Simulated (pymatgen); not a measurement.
# Simulated X-ray powder pattern of Se

Se is trigonal, space group P3₂21 (No. 154). What is shown is a simulation from the crystal structure: Mo Kα₁ radiation (0.7093 Å), from 2° to 20°, kinematic theory, a B factor of 1.0 Å². Lines under 1 % of the strongest are left out.

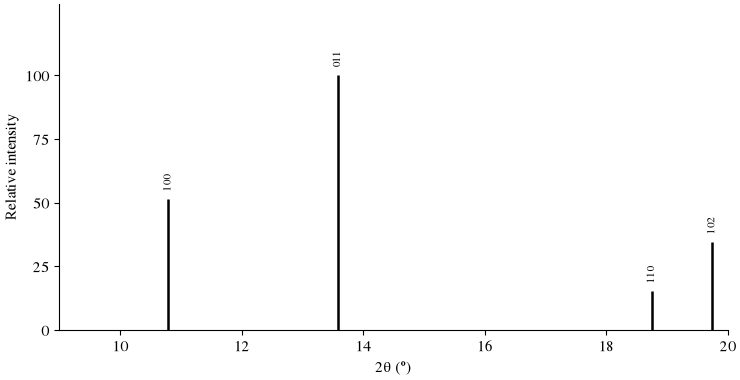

**(100) stands at 10.79° and (011) at 13.58°. What are a and c of this trigonal cell?** (100) gives a = d√(4(h² + hk + k²)/3) = 3.772 × 1.155 = 4.36 Å. With it (011), at d = 3.000 Å, leaves l²/c² = 1/d² − 4(h² + hk + k²)/(3a²) = 0.0408 Å⁻², so c = 4.95 Å.

**Which spacing of lattice planes gives the strongest line?** d = λ / (2 sin θ) = 0.7093 / (2 × sin 6.790°) = 3.000 Å; the planes are (011).

**Where would the line at 19.74° stand with Co Kα radiation (1.79026 Å)?** The spacing stays at 2.069 Å, so sin θ = 1.79026 / (2 × 2.069) = 0.4326 and 2θ = 51.3°.

Measured cost: 2.2 s on 1 thread of Arm Neoverse N1, shared host (pymatgen, X-ray powder pattern, Se).
